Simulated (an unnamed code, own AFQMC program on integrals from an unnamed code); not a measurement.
**ZrCH3SeCl2 (doublet): quantum Monte Carlo beside coupled cluster as a fragment species, def2-SVP**

How near does AFQMC come to the top of the ladder for ZrCH3SeCl2 (doublet)?

Method: def2-SVP, frozen cores; program: unnamed code, Gaussian basis, and an in-house AFQMC program on its integrals; all values are calculated.

Plan: CCSD(T) on UHF; PBE (unrestricted); r2SCAN (unrestricted); CCSD(T) on UHF; PBE0 (unrestricted); B3LYP (unrestricted); wB97M-V (unrestricted); B2PLYP (unrestricted); CCSD(T) on UHF; Phaseless AFQMC, CISD trial on UHF.

2 further runs of the same task are left out: 2 that didn't finish.

## Step 1: The system

The geometry is a PBE0/def2-SVP stationary point (not a proven minimum). No spin-orbit coupling is included. Elements past krypton take def2 core potentials. The filled d shell of Se may be among the frozen orbitals whatever the setting's name suggests; the logs give the count.

8 atoms, charge 0, spin multiplicity 2.

Atoms are counted from 1 here; the program's logs count them from 0.

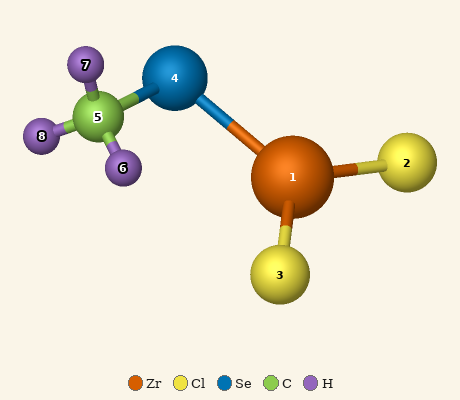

The structure; zirconium orange, chlorine yellow, selenium blue, carbon green, hydrogen purple; atoms are numbered from 1 in the order of the file.

## Step 2: CCSD(T) on UHF

in.yaml reads:

```yaml
crystal:
  periodic: [false, false, false]
  atoms:
    - {symbol: Zr, position_ang: [-1.199397, 0.376273, -0.459484]}
    - {symbol: Cl, position_ang: [-2.355764, -1.623244, -0.094897]}
    - {symbol: Cl, position_ang: [-1.485647, 1.783123, -2.320882]}
    - {symbol: Se, position_ang: [0.479351, 1.010514, 1.334576]}
    - {symbol: C, position_ang: [1.132894, 2.694322, 0.546405]}
    - {symbol: H, position_ang: [0.648185, 2.928569, -0.410387]}
    - {symbol: H, position_ang: [0.930586, 3.498375, 1.264647]}
    - {symbol: H, position_ang: [2.214022, 2.591190, 0.392003]}
basis:
  gaussian: {orbitals: def2-SVP}
magnetization: {spin_polarized: true, initial_magnetization: 1}
correlation: {method: ccsd_t, electrons: outside_noble_gas, hamiltonian_folder: ham}
```

The run is started by

```bash
> dft run in.yaml --threads 2 --pin off --events-out ev --progress --plain --max-ram 34560MiB --backend cuda --devices 0, --max-vram 37GiB
```

Log, shortened:

```text
Functional definition: HF
  name "HF"
  cite "Fock, Z. Phys. 61, 126 (1930) doi:10.1007/BF01340294"
  parent pbe
[...]
1259 factors; integrals over basis functions are off by at most 1.1e-3 eV
[...]
mean field -92643.16876545 eV, -3404.5736563353 hartree, gradient 1.6e-6 eV, S^2 0.759146; 9 other end points of the search recorded, 0 dependent functions left out
determinant -92643.16876545 eV, -3404.5736563353 hartree, with singles and doubles -92660.87095331 eV, -3405.2241997401 hartree
determinant -92642.28838935 eV, -3404.5413031102 hartree, with singles and doubles -92659.82971107 eV, -3405.1859347934 hartree
determinant -92642.21509974 eV, -3404.5386097666 hartree, with singles and doubles -92659.76363964 eV, -3405.1835067131 hartree
determinant -92641.21161577 eV, -3404.5017324109 hartree, with singles and doubles -92658.97532714 eV, -3405.1545367632 hartree
29 core orbitals not correlated: weight in the atoms' cores, before any rotation towards them, 0.989 or more for the frozen orbitals, at most 0.009 for the correlated occupied ones
reference -92643.16876545 eV, -3404.5736563353 hartree; 16, 15 occupied and 83, 84 virtual orbitals, 1259 factors
second order -16.32296206 eV of doubles, -0.00000000 eV of singles
cycle   1  -17.70312016 eV  change   -9.3e-4 eV  update   1.6e-3
[...]
cycle   9  -17.70354414 eV  change   -8.8e-6 eV  update   8.4e-6
perturbative correction -0.58970017 eV, -0.0216710814 hartree
Total energy: -92661.46200976 eV, -3405.2459206638 hartree
```

Run time: 6 s. Hardware: 1 × NVIDIA H100 80GB HBM3 with 2 threads of AMD EPYC 7R13 (Zen 3), shared host; peak host memory 7.2 GiB.

From the report: ⟨S²⟩ of the determinant 0.759 (pure doublet: 0.75); correlation -18.2932 eV; T1 0.020; largest double amplitude 0.04.

This run also writes the integrals to the folder ham.

## Step 3: PBE (unrestricted)

in.yaml, as its differences from that of step 2:

```diff
@@ -14,2 +14,3 @@
 magnetization: {spin_polarized: true, initial_magnetization: 1}
-correlation: {method: ccsd_t, electrons: outside_noble_gas, hamiltonian_folder: ham}
+hamiltonian: {xc: {name: PBE}}
+output: {orbitals: {seedname: orbitals}}
```

The run is started by

```bash
> dft run in.yaml --threads 2 --pin off --events-out ev --progress --plain --max-ram 11520MiB --backend cpu
```

Log:

```text
Functional definition: PBE
  name "PBE"
  cite "Perdew, Burke & Ernzerhof, Phys. Rev. Lett. 77, 3865 (1996) doi:10.1103/PhysRevLett.77.3865"
  parent pbe
  parameter kappa = 0.804
  parameter beta = 0.06672455060314922
  exchange = pbe_x(kappa = kappa, mu = beta*pi^2/3)
  correlation = pbe_c(beta = beta)
1346 factors; their error is unknown
mean field evaluation 1: about -92722.5980 eV, gradient 3.4e1 eV
mean field evaluation 2: about -92712.4831 eV, gradient 5.1e1 eV
mean field evaluation 4: about -92728.1211 eV, gradient 5.3e0 eV
mean field evaluation 8: about -92728.2924 eV, gradient 1.7e-1 eV
mean field evaluation 16: about -92728.1586 eV, gradient 4.5e-4 eV
mean field evaluation 32: about -92727.0983 eV, gradient 7.8e-2 eV
mean field -92728.15861820 eV, -3407.6969758155 hartree, gradient 4.8e-5 eV, S^2 0.755531; 5 other end points of the search recorded, 0 dependent functions left out
reference -92728.15868793 eV, -3407.6969783779 hartree; 45, 44 occupied and 83, 84 virtual orbitals, 1346 factors
Total energy: -92728.15868793 eV, -3407.6969783779 hartree
```

It took 7.5 s on 2 threads of AMD EPYC 7R13 (Zen 3), shared host; peak memory 7.2 GiB.

From the report: ⟨S²⟩ of the determinant 0.756 (pure doublet: 0.75).

## Step 4: r2SCAN (unrestricted)

in.yaml, as its differences from that of step 3:

```diff
@@ -14,3 +14,2 @@
 magnetization: {spin_polarized: true, initial_magnetization: 1}
-hamiltonian: {xc: {name: PBE}}
-output: {orbitals: {seedname: orbitals}}
+hamiltonian: {xc: {name: r2SCAN}}
```

The command is unchanged.

Log:

```text
Functional definition: r2SCAN
  name "r2SCAN"
  cite "Furness, Kaplan, Ning, Perdew & Sun, J. Phys. Chem. Lett. 11, 8208 (2020) doi:10.1021/acs.jpclett.0c02405"
  cite "Furness, Kaplan, Ning, Perdew & Sun, J. Phys. Chem. Lett. 11, 9248 (2020) doi:10.1021/acs.jpclett.0c03077"
  parent r2scan
  parameter k0 = 0.174
  parameter k1 = 0.065
  parameter a1 = 4.9479
  exchange = r2scan_x(k0 = k0, k1 = k1, a1 = a1)
  correlation = r2scan_c
1346 factors; their error is unknown
mean field evaluation 1: about -92743.7696 eV, gradient 2.9e1 eV
mean field evaluation 2: about -92738.3981 eV, gradient 4.0e1 eV
mean field evaluation 4: about -92747.8735 eV, gradient 5.0e0 eV
mean field evaluation 8: about -92748.0387 eV, gradient 2.6e-1 eV
mean field evaluation 16: about -92747.9044 eV, gradient 2.0e-3 eV
mean field -92747.90444012 eV, -3408.4226213868 hartree, gradient 4.5e-5 eV, S^2 0.756493; 2 other end points of the search recorded, 0 dependent functions left out
reference -92747.90447838 eV, -3408.4226227927 hartree; 45, 44 occupied and 83, 84 virtual orbitals, 1346 factors
Total energy: -92747.90447838 eV, -3408.4226227927 hartree
```

It took 13 s on 2 threads of AMD EPYC 7R13 (Zen 3), shared host; peak memory 7.2 GiB.

From the report: ⟨S²⟩ of the determinant 0.756 (pure doublet: 0.75).

## Step 5: CCSD(T) on UHF

in.yaml, as its differences from that of step 4:

```diff
@@ -12,4 +12,4 @@
 basis:
-  gaussian: {orbitals: def2-SVP}
+  gaussian: {orbitals: def2-TZVPP}
 magnetization: {spin_polarized: true, initial_magnetization: 1}
-hamiltonian: {xc: {name: r2SCAN}}
+correlation: {method: ccsd_t, electrons: outside_noble_gas}
```

The run is started by

```bash
> dft run in.yaml --threads 2 --pin off --events-out ev --progress --plain --max-ram 34560MiB --backend cuda --devices 0, --max-vram 37GiB
```

Log, shortened:

```text
Functional definition: HF
  name "HF"
  cite "Fock, Z. Phys. 61, 126 (1930) doi:10.1007/BF01340294"
  parent pbe
[...]
1626 factors; integrals over basis functions are off by at most 1.1e-3 eV
[...]
mean field -92661.32750111 eV, -3405.2409775623 hartree, gradient 5.6e-6 eV, S^2 0.759959; 8 other end points of the search recorded, 0 dependent functions left out
determinant -92661.32750111 eV, -3405.2409775623 hartree, with singles and doubles -92684.68091135 eV, -3406.0991995590 hartree
determinant -92660.46586533 eV, -3405.2093130312 hartree, with singles and doubles -92683.75017223 eV, -3406.0649955271 hartree
determinant -92659.44128880 eV, -3405.1716605382 hartree, with singles and doubles -92682.98123584 eV, -3406.0367376360 hartree
29 core orbitals not correlated: weight in the atoms' cores, before any rotation towards them, 0.989 or more for the frozen orbitals, at most 0.008 for the correlated occupied ones
reference -92661.32750111 eV, -3405.2409775623 hartree; 16, 15 occupied and 216, 217 virtual orbitals, 1626 factors
second order -21.69516996 eV of doubles, -0.00000000 eV of singles
cycle   1  -23.14083141 eV  change    -1.1e0 eV  update   3.2e-2
[...]
cycle  11  -23.20269548 eV  change   -1.5e-5 eV  update   2.2e-5
perturbative correction -1.12706588 eV, -0.0414189070 hartree
Total energy: -92685.65726246 eV, -3406.1350798007 hartree
```

Wall time 17 s (1 × NVIDIA H100 80GB HBM3 with 2 threads of AMD EPYC 7R13 (Zen 3), shared host); peak host memory 7.2 GiB.

From the report: ⟨S²⟩ of the determinant 0.760 (pure doublet: 0.75); correlation -24.3298 eV; T1 0.018; largest double amplitude 0.04.

## Step 6: PBE0 (unrestricted)

in.yaml, as its differences from that of step 5:

```diff
@@ -12,4 +12,5 @@
 basis:
-  gaussian: {orbitals: def2-TZVPP}
+  gaussian: {orbitals: def2-SVP}
 magnetization: {spin_polarized: true, initial_magnetization: 1}
-correlation: {method: ccsd_t, electrons: outside_noble_gas}
+hamiltonian: {xc: {name: PBE0}}
+output: {orbitals: {seedname: orbitals}}
```

The run is started by

```bash
> dft run in.yaml --threads 2 --pin off --events-out ev --progress --plain --max-ram 11520MiB --backend cpu
```

Log, shortened:

```text
Functional definition: PBE0
  name "PBE0"
  cite "Adamo & Barone, J. Chem. Phys. 110, 6158 (1999) doi:10.1063/1.478522"
  cite "Perdew, Burke & Ernzerhof, Phys. Rev. Lett. 77, 3865 (1996) doi:10.1103/PhysRevLett.77.3865"
  parent pbe
[...]
1259 factors; integrals over basis functions are off by at most 1.1e-3 eV
[...]
mean field -92731.88567997 eV, -3407.8339428092 hartree, gradient 2.5e-5 eV, S^2 0.755716; 4 other end points of the search recorded, 0 dependent functions left out
reference -92731.88573226 eV, -3407.8339447309 hartree; 45, 44 occupied and 83, 84 virtual orbitals, 1259 factors
Total energy: -92731.88573226 eV, -3407.8339447309 hartree
```

Wall time 8.5 s (2 threads of AMD EPYC 7R13 (Zen 3), shared host); peak memory 7.2 GiB.

From the report: ⟨S²⟩ of the determinant 0.756 (pure doublet: 0.75).

## Step 7: B3LYP (unrestricted)

in.yaml, as its differences from that of step 6:

```diff
@@ -14,3 +14,2 @@
 magnetization: {spin_polarized: true, initial_magnetization: 1}
-hamiltonian: {xc: {name: PBE0}}
-output: {orbitals: {seedname: orbitals}}
+hamiltonian: {xc: {name: B3LYP}}
```

The command is unchanged.

Log, shortened:

```text
Functional definition: B3LYP
  name "B3LYP"
  cite "Stephens, Devlin, Chabalowski & Frisch, J. Phys. Chem. 98, 11623 (1994) doi:10.1021/j100096a001"
  cite "Becke, Phys. Rev. A 38, 3098 (1988) doi:10.1103/PhysRevA.38.3098"
  cite "Lee, Yang & Parr, Phys. Rev. B 37, 785 (1988) doi:10.1103/PhysRevB.37.785"
  cite "Vosko, Wilk & Nusair, Can. J. Phys. 58, 1200 (1980) doi:10.1139/p80-159"
[...]
1259 factors; integrals over basis functions are off by at most 1.1e-3 eV
[...]
mean field -92751.60245408 eV, -3408.5585208931 hartree, gradient 2.7e-5 eV, S^2 0.753294; 4 other end points of the search recorded, 0 dependent functions left out
reference -92751.60277148 eV, -3408.5585325574 hartree; 45, 44 occupied and 83, 84 virtual orbitals, 1259 factors
Total energy: -92751.60277148 eV, -3408.5585325574 hartree
```

It took 7.5 s on 2 threads of AMD EPYC 7R13 (Zen 3), shared host; peak memory 7.2 GiB.

From the report: ⟨S²⟩ of the determinant 0.753 (pure doublet: 0.75).

## Step 8: wB97M-V (unrestricted)

in.yaml, as its differences from that of step 7:

```diff
@@ -14,2 +14,3 @@
 magnetization: {spin_polarized: true, initial_magnetization: 1}
-hamiltonian: {xc: {name: B3LYP}}
+hamiltonian: {xc: {name: wB97M-V}}
+output: {orbitals: {seedname: orbitals}}
```

Launched as before.

Log, shortened:

```text
Functional definition: wB97M-V
  name "wB97M-V"
  cite "Mardirossian & Head-Gordon, J. Chem. Phys. 144, 214110 (2016) doi:10.1063/1.4952647"
  cite "Becke, J. Chem. Phys. 107, 8554 (1997) doi:10.1063/1.475007"
  cite "Vydrov & Van Voorhis, J. Chem. Phys. 133, 244103 (2010) doi:10.1063/1.3521275"
  # Of w^i u^j: cxij and so on, Table III.
[...]
  gx(w, u) = 1 - cx + cx01*u + cx10*w
  gss(w, u) = css00 + css04*u^4 + css10*w + css20*w^2 + css43*w^4*u^3
  gos(w, u) = cos00 + cos10*w + (cos20 + cos21*u)*w^2 + (cos60 + cos61*u)*w^6
[...]
      + integral(e_c_pw_mod_opposite_spin*gos(b97_w_opposite, b97_u_opposite)) + vv10(b, c)
1259 factors; integrals over basis functions are off by at most 1.1e-3 eV
293 factors; integrals over basis functions are off by at most 1.4e-5 eV
[...]
mean field -92741.66823990 eV, -3408.1934452557 hartree, gradient 4.9e-5 eV, S^2 0.752392; 6 other end points of the search recorded, 0 dependent functions left out
reference -92741.66831870 eV, -3408.1934481518 hartree; 45, 44 occupied and 83, 84 virtual orbitals, 1259 factors
Total energy: -92741.66831870 eV, -3408.1934481518 hartree
```

It took 38 s on 2 threads of AMD EPYC 7R13 (Zen 3), shared host; peak memory 7.2 GiB.

From the report: ⟨S²⟩ of the determinant 0.752 (pure doublet: 0.75).

## Step 9: B2PLYP (unrestricted)

in.yaml, as its differences from that of step 8:

```diff
@@ -14,3 +14,3 @@
 magnetization: {spin_polarized: true, initial_magnetization: 1}
-hamiltonian: {xc: {name: wB97M-V}}
-output: {orbitals: {seedname: orbitals}}
+hamiltonian: {xc: {name: B2PLYP}}
+correlation: {electrons: outside_noble_gas}
```

The command is unchanged.

Log, shortened:

```text
Functional definition: B2PLYP
  name "B2PLYP"
  cite "Grimme, J. Chem. Phys. 124, 034108 (2006) doi:10.1063/1.2148954"
  cite "Becke, Phys. Rev. A 38, 3098 (1988) doi:10.1103/PhysRevA.38.3098"
  cite "Lee, Yang & Parr, Phys. Rev. B 37, 785 (1988) doi:10.1103/PhysRevB.37.785"
[...]
1259 factors; integrals over basis functions are off by at most 1.1e-3 eV
[...]
mean field -92718.51746576 eV, -3407.3426699984 hartree, gradient 8.0e-6 eV, S^2 0.754540; 4 other end points of the search recorded, 0 dependent functions left out
29 core orbitals not correlated: weight in the atoms' cores, before any rotation towards them, 0.992 or more for the frozen orbitals, at most 0.006 for the correlated occupied ones
reference -92718.51766548 eV, -3407.3426773380 hartree; 16, 15 occupied and 83, 84 virtual orbitals, 1259 factors
second order -20.56418943 eV of doubles, -0.00000000 eV of singles
Total energy: -92724.06999663 eV, -3407.5467217441 hartree
```

It took 13 s on 2 threads of AMD EPYC 7R13 (Zen 3), shared host; peak memory 7.2 GiB.

From the report: ⟨S²⟩ of the determinant 0.755 (pure doublet: 0.75).

## Step 10: CCSD(T) on UHF

in.yaml, as its differences from that of step 9:

```diff
@@ -12,5 +12,4 @@
 basis:
-  gaussian: {orbitals: def2-SVP}
+  gaussian: {orbitals: "def2-QZVPP.json"}
 magnetization: {spin_polarized: true, initial_magnetization: 1}
-hamiltonian: {xc: {name: B2PLYP}}
-correlation: {electrons: outside_noble_gas}
+correlation: {method: ccsd_t, electrons: outside_noble_gas}
```

The run is started by

```bash
> dft run in.yaml --threads 2 --pin off --events-out ev --progress --plain --max-ram 34560MiB --backend cuda --devices 0, --max-vram 37GiB
```

Log, shortened:

```text
Functional definition: HF
  name "HF"
  cite "Fock, Z. Phys. 61, 126 (1930) doi:10.1007/BF01340294"
  parent pbe
[...]
2785 factors; integrals over basis functions are off by at most 9.2e-4 eV
[...]
mean field -92663.43770683 eV, -3405.3185261919 hartree, gradient 3.7e-6 eV, S^2 0.759999; 7 other end points of the search recorded, 0 dependent functions left out
determinant -92663.43770683 eV, -3405.3185261919 hartree, with singles and doubles -92688.68937849 eV, -3406.2465080093 hartree
determinant -92662.57832613 eV, -3405.2869445340 hartree, with singles and doubles -92687.78476424 eV, -3406.2132640487 hartree
29 core orbitals not correlated: weight in the atoms' cores, before any rotation towards them, 0.989 or more for the frozen orbitals, at most 0.009 for the correlated occupied ones
reference -92663.43770683 eV, -3405.3185261919 hartree; 16, 15 occupied and 412, 413 virtual orbitals, 2785 factors
second order -23.56728428 eV of doubles, -0.00000000 eV of singles
cycle   1  -24.80092899 eV  change    -2.2e0 eV  update   3.6e-2
[...]
cycle  11  -24.89004136 eV  change   -2.9e-5 eV  update   2.7e-5
perturbative correction -1.28475590 eV, -0.0472139085 hartree
Total energy: -92689.61250409 eV, -3406.2804322493 hartree
```

It took 83 s on 1 × NVIDIA H100 80GB HBM3 with 2 threads of AMD EPYC 7R13 (Zen 3), shared host; peak host memory 7.2 GiB.

From the report: ⟨S²⟩ of the determinant 0.760 (pure doublet: 0.75); correlation -26.1748 eV; T1 0.018; largest double amplitude 0.04.

## Step 11: Phaseless AFQMC, CISD trial on UHF

It reads the integrals that the CCSD(T) run on this determinant wrote.

The run is started by

```bash
> afqmc ham --method phaseless --trial cisd --walkers 1000 --populations 20 --least-time 60 --time-step 0.005 --steps-per-block 50 --equilibration-blocks 40 --max-blocks 4000 --target-error 0.00034 --factor-cut 1e-05 --start spin_pure --seed 9685 --release-times 0.24,0.48,0.8,1.2 --release-step 0.04 --release-every 5 --taylor-order 6
```

Log:

```text
orbitals 99  electrons 16 15  factors 876 of 1259
reference energy -3404.57365634 Eh
CCSD correlation -0.65059361 Eh in 16 cycles, weight of the determinant in the CISD state 0.7546
energy of the start -3405.223791 Eh
 block  time / (1/Eh)  mean weight  energy / Eh
     1     0.250  0.9996  -3405.192965
     2     0.500  1.0002  -3405.201573
     3     0.750  0.9998  -3405.213717
     4     1.000  0.9997  -3405.227904
     5     1.250  0.9993  -3405.234188
     6     1.500  1.0011  -3405.237416
     7     1.750  0.9995  -3405.239442
     8     2.000  1.0000  -3405.241033
     9     2.250  0.9995  -3405.243063
    10     2.500  1.0003  -3405.246874
    11     2.750  1.0010  -3405.246867
    16     4.000  0.9988  -3405.240990
    21     5.250  0.9999  -3405.245460
    26     6.500  1.0003  -3405.249368
    31     7.750  1.0002  -3405.248592
    36     9.000  1.0005  -3405.246677
    41    10.250  0.9999  -3405.247117
    46    11.500  1.0002  -3405.251012
    51    12.750  1.0003  -3405.246234
    56    14.000  1.0010  -3405.248620
    61    15.250  1.0003  -3405.246521
    66    16.500  0.9986  -3405.245023
    71    17.750  0.9999  -3405.244808
    76    19.000  1.0000  -3405.250613
    81    20.250  1.0000  -3405.249077
    86    21.500  1.0009  -3405.251992
    91    22.750  1.0003  -3405.247434
    96    24.000  1.0006  -3405.242277
   101    25.250  1.0001  -3405.251324
   106    26.500  1.0003  -3405.250767
   111    27.750  0.9994  -3405.243567
   116    29.000  1.0008  -3405.248949
   121    30.250  0.9996  -3405.252554
   126    31.500  1.0003  -3405.246976
   131    32.750  1.0003  -3405.242633
   136    34.000  1.0008  -3405.252266
   141    35.250  1.0001  -3405.250004
   146    36.500  1.0008  -3405.251718
   151    37.750  0.9991  -3405.249185
   156    39.000  1.0001  -3405.248016
   161    40.250  0.9997  -3405.250318
   166    41.500  0.9994  -3405.253032
   171    42.750  1.0013  -3405.247990
   176    44.000  1.0006  -3405.248826
   181    45.250  1.0006  -3405.250375
   186    46.500  1.0006  -3405.247500
   191    47.750  1.0001  -3405.249792
   196    49.000  1.0006  -3405.242028
   201    50.250  1.0000  -3405.243932
   206    51.500  0.9995  -3405.250679
   211    52.750  1.0005  -3405.245369
   216    54.000  1.0001  -3405.249817
   221    55.250  1.0008  -3405.251271
   226    56.500  0.9985  -3405.242714
   231    57.750  0.9997  -3405.241250
   236    59.000  0.9993  -3405.252709
error from the spread of 20 populations
released: time / (1/Eh)  energy / Eh  error  mean overlap
  0.24  -3405.248734  0.000540  1.0014
  0.48  -3405.248800  0.000571  1.0001
  0.80  -3405.249445  0.000499  0.9948
  1.20  -3405.249705  0.000522  0.9874
energy -3405.248680 +/- 0.000365 Eh
```

Hardware: 1 × NVIDIA H100 80GB HBM3 with 4 threads of AMD EPYC 7R13 (Zen 3), shared host.

Energy -92661.5371 ± 0.0099 eV. Caveats: constraint bias not in the error.

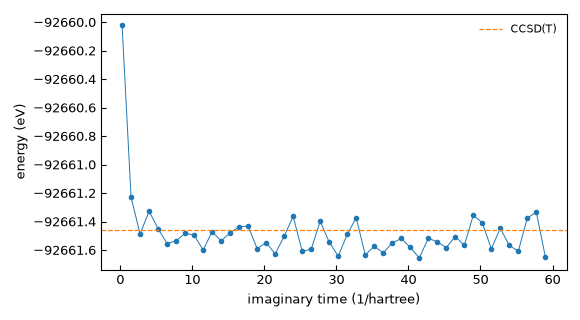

Block energies along the walk.

## Step 12: All levels side by side

On the UHF determinant, counted from CCSD(T) (a yardstick, not exact):

| level | energy (eV) | from CCSD(T) (kcal/mol) | statistical error (kcal/mol) |
| --- | --- | --- | --- |
| HF | -92643.1688 | +421.85 |  |
| MP2 | -92659.4917 | +45.44 |  |
| CCSD | -92660.8723 | +13.60 |  |
| CCSD(T) | -92661.4620 | 0.00 |  |
| Phaseless AFQMC, CISD trial, step 0.005, 1000 walkers | -92661.5371 | -1.73 | 0.23 |

The functionals' totals stand on their own zeros and serve differences with other points: PBE -92728.159 eV; r2SCAN -92747.904 eV; PBE0 -92731.886 eV; B3LYP -92751.603 eV; wB97M-V -92741.668 eV; B2PLYP -92724.070 eV.

## Step 13: Summary of results

| quantity | value |
| --- | --- |
| Phaseless AFQMC, CISD trial on UHF from CCSD(T) | -1.73 ± 0.23 kcal/mol |

In words: On UHF the phaseless walk with the CISD trial lies -1.73 kcal/mol from CCSD(T), 8 times its error bar. Error bars are statistical and leave out the constraint, the time step and what remains of the start. Zr carries a core potential, and spin-orbit coupling is left out.
